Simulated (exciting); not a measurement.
# The N K absorption edge of BN from the Bethe–Salpeter equation

BN (space group Cm, No. 8); a = 13.109 Å, b = 2.512 Å, c = 4.399 Å and β = 90.5°. The absorbing N atom has three B at 1.44 to 1.48 Å as nearest neighbours. The all-electron program exciting solved the Bethe–Salpeter equation for the N K edge on LDA bands, with 26 empty bands on 4 × 4 × 3 k-points and a Lorentzian half width of 0.45 eV. The legend names which part of the interaction between the excited electron and the core hole is kept.

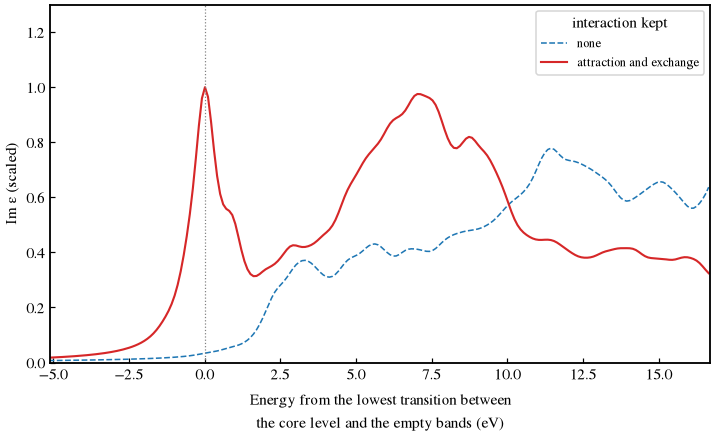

In the range drawn the curve without any interaction is highest at 11.4 eV, the one with the full interaction at 0.0 and 7.1 eV. Of the absorption drawn, the part below 3 eV rises from 6 to 22 %: the attraction between the electron and the hole moves weight down. The first bright line lies 0.6 eV below the plot's zero: there the electron is bound to the core hole, though the broadening merges the line with its neighbours. On 48 k-points such energies aren't converged. With 48 k-points the small features at higher energy aren't all real. The computed onset is no measured edge energy, so only energy differences are shown. The crystal has four inequivalent N sites; this is one of them. BN normally takes another structure (P6₃/mmc).

What the underlying runs cost (exciting, LDA, LAPW, BN, 8 atoms, k-mesh 4×4×3), on shared hosts:

| run | empty bands | hardware | wall time |
| --- | --- | --- | --- |
| SCF | – | 4 MPI ranks of Arm Neoverse V2 | 4.4 min |
| core-level BSE, from stored matrix elements | 26 | 4 MPI ranks of Arm Neoverse V2 | 11 min |
| independent-particle core spectrum, from stored matrix elements | 26 | 4 threads of Arm Neoverse V2 | 1.5 s |

Each time is that of one step. Some steps read the files of earlier runs, which need not all be listed here.
